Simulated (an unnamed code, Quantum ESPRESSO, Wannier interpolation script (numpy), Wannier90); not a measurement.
# Spin Hall response of CaPd, part 2 of 3

How well does CaPd turn a charge current into a spin current?

Quantum ESPRESSO and Wannier90; PBEsol, plane waves, spinors with spin–orbit coupling; Wannier interpolation.

So far. Step 2 (SCF on spinors): The run, held to time reversal, converged; its Fermi energy lies at 11.55 eV on this program's zero.

In doubt: a PseudoDojo file used here is known to give poor structures and forces, which bears on pressures, cells, forces and phonons.

### Step 7. Check of the interpolation

Level of this step: PBEsol plane-wave DFT on spinors with spin-orbit coupling, PseudoDojo norm-conserving fully relativistic potentials; Wannier interpolation (Wannier90).

Before any sum the model is held against the path.

w.win

```
(the same file with)
geninterp = true
```

On the command line:

```console
$ OMP_NUM_THREADS=1 postw90.x w > geninterp.out
```

What it wrote:

```text
[excerpt: banners, tables of k-points and intermediate centres left out]
                                    SYSTEM
                                    ------
                              Lattice Vectors (Ang)
                    a_1     3.505685   0.000000   0.000000
                    a_2     0.000000   3.505685   0.000000
                    a_3     0.000000   0.000000   3.505685
                   Unit Cell Volume:      43.08428  (Ang^3)
                        Reciprocal-Space Vectors (Ang^-1)
                    b_1     1.792284   0.000000   0.000000
                    b_2     0.000000   1.792284   0.000000
                    b_3     0.000000   0.000000   1.792284
 *----------------------------------------------------------------------------*
 |   Site       Fractional Coordinate          Cartesian Coordinate (Ang)     |
 +----------------------------------------------------------------------------+
 | ca   1   0.00000   0.00000   0.00000   |    0.00000   0.00000   0.00000    |
 | pd   1   0.50000   0.50000   0.50000   |    1.75284   1.75284   1.75284    |
 *----------------------------------------------------------------------------*
 *-------------------------------- POSTW90 -----------------------------------*
 |  Number of Wannier Functions               :                36             |
 |  Number of electrons per state             :                 1             |
 |  Scissor shift applied to conduction bands :             0.000             |
 |  Number of valence bands                   :       not defined             |
 |  Fermi energy (eV)                         :             0.000             |
 |  Output verbosity (1=low, 5=high)          :                 1             |
 |  Timing Level (1=low, 5=high)              :                 1             |
[... cut ...]
 |  Global interpolation k-points defined     :                 F             |
 *----------------------------------------------------------------------------*
 *----------------------------------------------------------------------------*
 *------------------------Generic Band Interpolation--------------------------*
 |  Compute Properties at given k-points      :                 T             |
 |  Calculate band gradients                  :                 F             |
 |  Write data into a single file             :                 T             |
 *----------------------------------------------------------------------------*
 *---------------------------------- K-MESH ----------------------------------*
 +----------------------------------------------------------------------------+
 |                    Distance to Nearest-Neighbour Shells                    |
 |                    ------------------------------------                    |
 |          Shell             Distance (Ang^-1)          Multiplicity         |
 |          -----             -----------------          ------------         |
 +----------------------------------------------------------------------------+
 | The b-vectors are chosen automatically                                     |
 | The following shells are used:                       1                     |
 +----------------------------------------------------------------------------+
 |                        Shell   # Nearest-Neighbours                        |
 |                        -----   --------------------                        |
 |                          1               6                                 |
 +----------------------------------------------------------------------------+
 | Completeness relation is fully satisfied [Eq. (B1), PRB 56, 12847 (1997)]  |
 +----------------------------------------------------------------------------+
 |                  b_k Vectors (Ang^-1) and Weights (Ang^2)                  |
 |                  ----------------------------------------                  |
 |            No.         b_k(x)      b_k(y)      b_k(z)        w_b           |
 |            ---        --------------------------------     --------        |
 +----------------------------------------------------------------------------+
 |                           b_k Directions (Ang^-1)                          |
 |                           -----------------------                          |
 |            No.           x           y           z                         |
 |            ---        --------------------------------                     |
 +----------------------------------------------------------------------------+
 Reading restart information from file w.chk :
 written on   at 21:10:12 ... done
 *---------------------------------------------------------------------------*
 |                      Generic Band Interpolation routines                  |
 *---------------------------------------------------------------------------*
 |                                All done.                                  |
 *---------------------------------------------------------------------------*
 *===========================================================================*
 *===========================================================================*
 All done: postw90 exiting
```

Wannier model against the run's bands. The electronic bands at the labelled points (eV, zero at the Fermi level; # counts the bands kept):

```
point     #7     #8    #11    #12    #13    #14   #15   #16
    Γ  -1.84  -1.84  -1.59  -1.59   3.21   3.21  3.21  3.21
    X  -1.94  -1.94  -1.50  -1.50  -0.14  -0.14  2.39  2.39
    M  -2.23  -2.23   0.39   0.39   1.50   1.50  1.64  1.64
    Γ  -1.84  -1.84  -1.59  -1.59   3.21   3.21  3.21  3.21
    R  -1.13  -1.13   0.45   0.45   0.65   0.65  0.65  0.65
    X  -1.94  -1.94  -1.50  -1.50  -0.14  -0.14  2.39  2.39
```

The same for DFT:

```
point     #7     #8    #11    #12    #13    #14   #15   #16
    Γ  -1.84  -1.84  -1.59  -1.59   3.16   3.16  3.16  3.16
    X  -1.94  -1.94  -1.50  -1.50  -0.14  -0.14  2.39  2.39
    M  -2.23  -2.23   0.39   0.39   1.50   1.50  1.64  1.64
    Γ  -1.84  -1.84  -1.59  -1.59   3.16   3.16  3.16  3.16
    R  -1.13  -1.13   0.45   0.45   0.65   0.65  0.65  0.65
    X  -1.94  -1.94  -1.50  -1.50  -0.14  -0.14  2.39  2.39
```

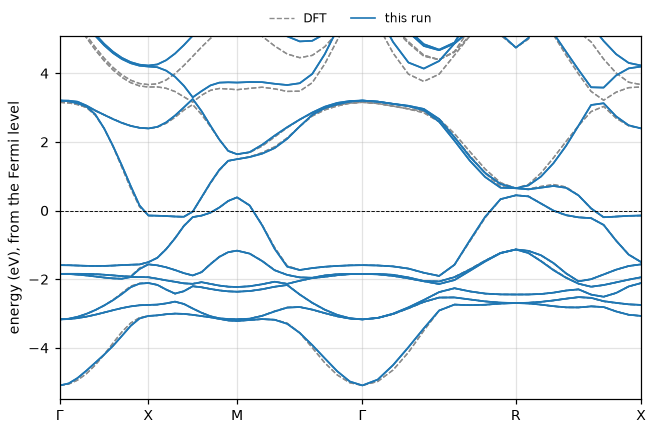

Electronic bands along the path; dashed: DFT.

This step gave:

```yaml
miss_along_the_path_near_the_fermi_energy_r_m_s: 0.0301 eV
miss_along_the_path_near_the_fermi_energy_largest: 0.1561 eV
```

### Step 8. Sums over the zone

Now the model is summed over the zone. Several meshes show the convergence; the finer ones use the symmetry of the state to skip equivalent points.

A script takes Wannier90's subspace and gauge as they are, with no iterations of its own, and reads the exact spin matrices. Pairs of states closer than 0.02 eV are damped in the spin and orbital sums (the key broadening serves the optics alone). Meshes are rounded to multiples of the Wannier mesh, and the results are averaged over the point group, which imposes its zeros and equalities. 

berry.in

```
seed = w
model = wannier90
reduce_mesh = true
fermi_energy = 11.55288
temperature = 100
threads = 2
electrons = 12
meshes = 24 24 24  48 48 48  72 72 72
outer_window = 6.26 45.61
frozen_window = 6.26 14.55
broadening = 0.1
```

On the command line:

```console
$ python berry.py berry.in
```

What it wrote:

```text
Wannier interpolation of Berry-phase quantities

 bands 74, functions 36, k-points 64 (4 4 4), neighbours 6
 states in the outer window: 64 to 72; frozen: 12 to 16
 subspace: Omega_I = 32.7810 A^2 [...]; least singular value of the projections 1.00e-01; [...]; share on the trial orbitals 0.9850
 total spread 55.8212 A^2
   n      centre (A)                     spread (A^2)
   1    0.0000    0.0000    0.0000     2.5206
   2    0.0000    0.0000    0.0000     2.5206
   3    0.0000    0.0000    0.0000     2.6234
   4    0.0000    0.0000    0.0000     2.6234
   5    0.0000    0.0000    0.0000     2.6234
   6    0.0000    0.0000    0.0000     2.6234
[...]
sums are averaged over 96 operations of the point group (48 with time reversal)
 Fermi level of the model for 12 electrons at 100 K: 11.7019 eV (+149 meV from the typed one)
 model ready after 5 s

 anomalous Hall conductivity at the Fermi level (S/cm)
   mesh            T = 0: yz          zx          xy    |  T: yz          zx          xy       seconds   points summed
   24   24   24          0.0         0.0         0.0  |         0.0         0.0         0.0      17.0     13824
   48   48   48          0.0         0.0         0.0  |         0.0         0.0         0.0       7.2      5376
   72   72   72          0.0         0.0         0.0  |         0.0         0.0         0.0      17.5     14080
 mesh 24 24 24: spin Hall z:xy x:yz y:zx     154.7     154.7     154.7; orbital    -507.1    -507.1    -507.1; Nernst   0.000   0.000   0.000
 mesh 48 48 48: spin Hall z:xy x:yz y:zx     153.2     153.2     153.2; orbital    -504.5    -504.5    -504.5; Nernst   0.000   0.000   0.000
 mesh 72 72 72: spin Hall z:xy x:yz y:zx     151.6     151.6     151.6; orbital    -502.0    -502.0    -502.0; Nernst   0.000   0.000   0.000
 largest part removed by the averaging on the shifted mesh 24 24 24 (noise of model and mesh): ahc 0, shc 8, ohc 98

 at the Fermi level, T = 100 K: states below 11.994, density of states 0.679 /eV a cell
[...]
plasma energies xx yy zz (eV):    4.357    4.357    4.357
[...]
spin Hall conductivity ((hbar/e) S/cm); rows current, columns field
   x         0.0        0.0        0.0
             0.0        0.0      151.6
             0.0     -151.6        0.0
   y         0.0        0.0     -151.6
             0.0        0.0        0.0
           151.6        0.0        0.0
   z         0.0      151.6        0.0
          -151.6        0.0        0.0
             0.0        0.0        0.0
 orbital (atom-centred) Hall conductivity ((hbar/e) S/cm); rows current, columns field
   x         0.0        0.0        0.0
             0.0        0.0     -502.0
             0.0      502.0        0.0
   y         0.0        0.0      502.0
             0.0        0.0        0.0
          -502.0        0.0        0.0
   z         0.0     -502.0        0.0
           502.0        0.0        0.0
             0.0        0.0        0.0
[...]
done after 46 s
```

Elapsed: 47 s, on 2 threads; peak memory 0.35 GiB; 91 s of CPU time.

Counting electrons on the dense mesh moves the Fermi energy by +149 meV from the typed one; the mesh and smearing of the self-consistent run and the miss of the model all enter. All sums of the script use the moved value.

The model follows the run's bands within 1.5 eV of the Fermi energy to 30 meV r.m.s. and 156 meV at worst, inside the 50 and 400 meV that were set as limits.

On the meshes from coarse to fine the spin Hall component z:xy at 100 K reads 155, 153 and 152 (hbar/e) S/cm. The last step changes it by about 1 %, so at the Fermi energy the sum has settled for this model.

T = 100 K, mesh [72, 72, 72]. The spin Hall conductivity, z:xy = x:yz = y:zx by shift of the Fermi energy, zero at the neutral filling:

```
shift of the Fermi energy (eV)  spin Hall conductivity, z:xy = x:yz = y:zx ((hbar/e) S/cm)
                          -1.4                                                         176
                          -1.2                                                         149
                          -1.0                                                         131
                          -0.8                                                         132
                          -0.6                                                         173
                          -0.4                                                         610
                          -0.2                                                         266
                           0.0                                                         152
                           0.2                                                         149
                           0.4                                                         192
                           0.6                                                        95.1
                           0.8                                                        62.1
                           1.0                                                        48.7
                           1.2                                                        26.3
                           1.4                                                        -109
```

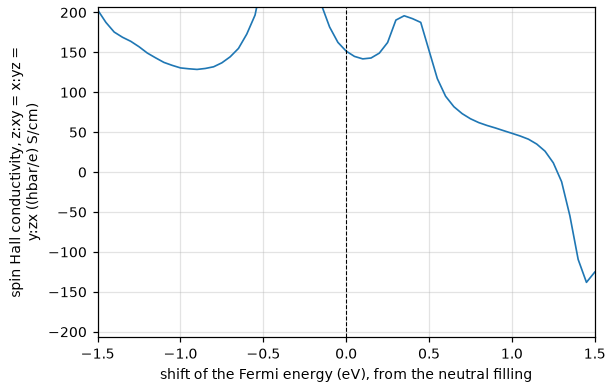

Spin Hall conductivity, z:xy = x:yz = y:zx against shift of the Fermi energy.

Lorentzian half width 0.1 eV; sound only where both levels lie in the frozen window. Interband conductivity, Re xx = Re yy = Re zz against photon energy:

```
photon energy (eV)  interband conductivity, Re xx = Re yy = Re zz (S/cm)
            0.0000                                                   627
            0.2500                                                  1000
            0.5000                                                  3098
            0.7500                                                  5614
            1.0000                                                  5552
            1.2500                                                  3538
            1.5000                                                  2926
            1.7500                                                  2189
            2.0000                                                  1982
            2.2500                                                  1903
            2.5000                                                  2098
            2.7500                                                  2069
            3.0000                                                  1906
            3.2500                                                  1908
            3.5000                                                  1980
            3.7500                                                  2020
            4.0000                                                  1995
            4.2500                                                  2030
            4.5000                                                  2294
            4.7500                                                  2585
            5.0000                                                  2480
            5.2500                                                  2195
            5.5000                                                  2807
            5.7500                                                  3447
            6.0000                                                  3554
```

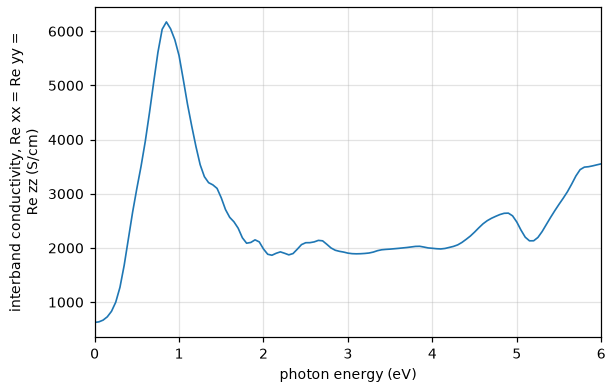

Interband conductivity, Re xx = Re yy = Re zz against photon energy.

(Part 2 of 3 ends here.)

[Logs and program files are shortened in this print: banners, set-up blocks, solver, clock and traceback lines can be left out without a mark of their own.]

[Logs are printed without paths, hosts, clocks, repeated set-up lines and the standing remarks that a program may print on its own settings, such as how far it seeks lower states.]

[Hosts, paths, dates, database ids (printed as entryN), source tags and the programs' standing remarks are cut or masked in the printed files.]

[Where a cell is said to come from a database of computed structures, the database is the Materials Project.]

[Lattice constants of own cells that a recipe calls measured were typed without a cited source.]

[This study's Quantum ESPRESSO runs used version 7.5.]
